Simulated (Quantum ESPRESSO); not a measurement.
# The crystal structure of TiO₂

Anatase (TiO₂) in the tetragonal space group I4₁/amd, with a = 3.773 Å and c = 9.552 Å. The picture shows the structure after relaxing cell and atoms with PBEsol in Quantum ESPRESSO.

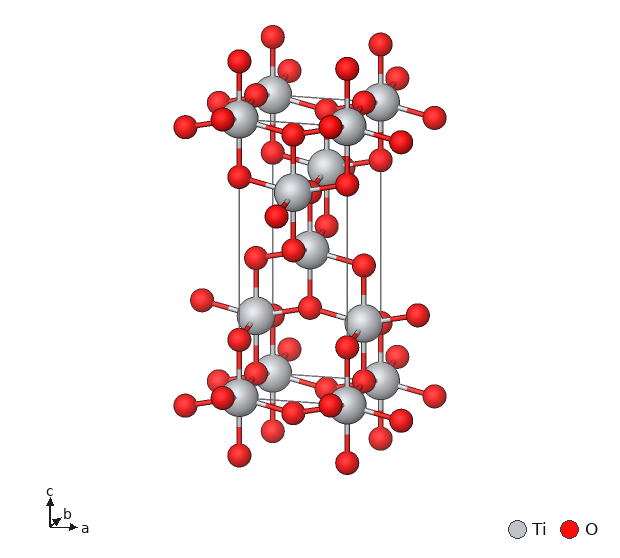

Thin lines mark the conventional cell. Atoms beyond the cell are drawn where they complete the neighbours of those inside.

**How many O atoms surround each Ti, and how far away?** Six O, 1.93–1.98 Å away.

**And seen from O: to which atoms is it bound?** To three Ti.

**Which formula do these two numbers give?** Each Ti has 6 bonds to O and each O has 3 to Ti, so there are 6/3 = 2 O for each Ti: TiO₂.

The run (Quantum ESPRESSO's pw.x, cell relaxation, PBEsol, TiO2, 6 atoms, k-mesh 10×10×10, cutoff 544.2 eV) took 8.8 min on 4 MPI ranks of Arm Neoverse V1, shared host.

[This study's Quantum ESPRESSO runs used version 7.5.]
